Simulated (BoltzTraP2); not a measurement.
# InP: Seebeck coefficient across the gap

InP (space group F4̄3m, No. 216), with a = 5.861 Å. Bands from the unnamed code with LDA and spin–orbit coupling, interpolated and summed by BoltzTraP2 with a constant relaxation time.

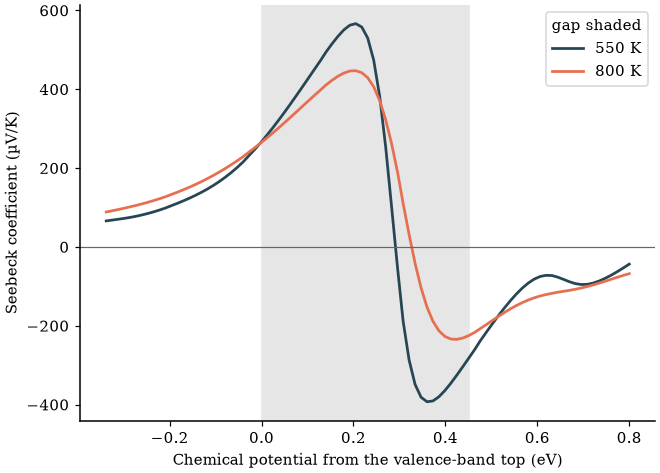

At 550 K S reaches 566 µV/K on the hole side of the gap and −393 µV/K on the electron side. It passes through zero at 0.29 eV, where the parts of holes and electrons cancel. The rule of Goldsmid and Sharp, E_g ≈ 2e|S|T at the largest |S|, gives 0.62 eV; the gap of these bands is 0.45 eV. The rule is rough where one side conducts better than the other, as here. LDA tends to make gaps too small, and the peaks with them.

Unless a measurement is named, the values are calculated.

Wall times in the study that this comes from, which may hold more runs than are used here (LDA, spin-orbit, InP, 2 atoms, dense mesh 18×18×18), all on 4 threads of Arm Neoverse N1, shared host:

| program | run | k-mesh | cutoff | wall time |
| --- | --- | --- | --- | --- |
| unnamed code | SCF, dense-mesh levels and bands, from a saved state | 10×10×10 | 420 eV | 36 s |
| BoltzTraP2 | BoltzTraP2 interpolation and integration | – | – | 8.3 s |

Each time is that of one step. Some steps read the files of earlier runs, which need not all be listed here.
